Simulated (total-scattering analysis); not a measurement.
# Picking out the neighbours of Ge in glassy 85GeO₂–15Al₂O₃ (mol %)

The sample is glassy 85GeO₂–15Al₂O₃ (mol %) at 300 K, 600 atoms in a periodic box. The method: classical molecular dynamics, Morse and Coulomb pair potential with partial charges (Pedone, Malavasi, Menziani, Cormack and Segre, J. Phys. Chem. B 110, 11780 (2006)). The density is 3.68 g/cm³. All curves are averages over 8.0 ps. How it was made: 600 atoms placed at random at 3.45 g/cm³, melted at 4000 K for 8 ps, cooled at 150 K/ps. So fast a quench leaves no time for crystals. F(Q) was worked out twice from the same atoms, with all Ge as ⁷⁰Ge and as ⁷³Ge.

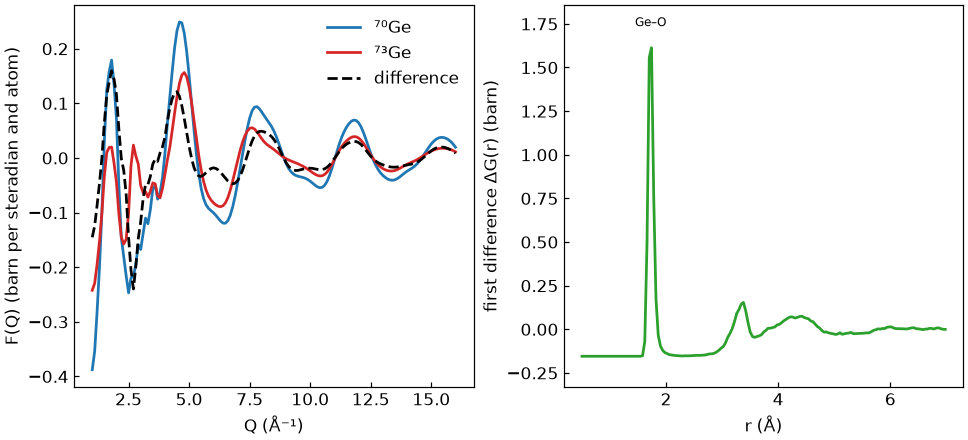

⁷⁰Ge scatters neutrons with a length of 10.00 fm, ⁷³Ge with 5.02 fm. All other atoms scatter as before, so in the difference of the two F(Q) every pair without Ge cancels. What is left weighs Ge–O with 63 %, Ge–Ge with 32 % and Al–Ge with 5 %. The right panel shows the same difference by distance, taken straight from the pair functions: a peak at 1.72 Å for Ge–O.

Unless a measurement is named, the values are calculated.

Measured cost: 86 s on 1 thread of Arm Neoverse V1, shared host (LAMMPS, dynamics of 23939 steps in all, Al54Ge155O391, 600 atoms).
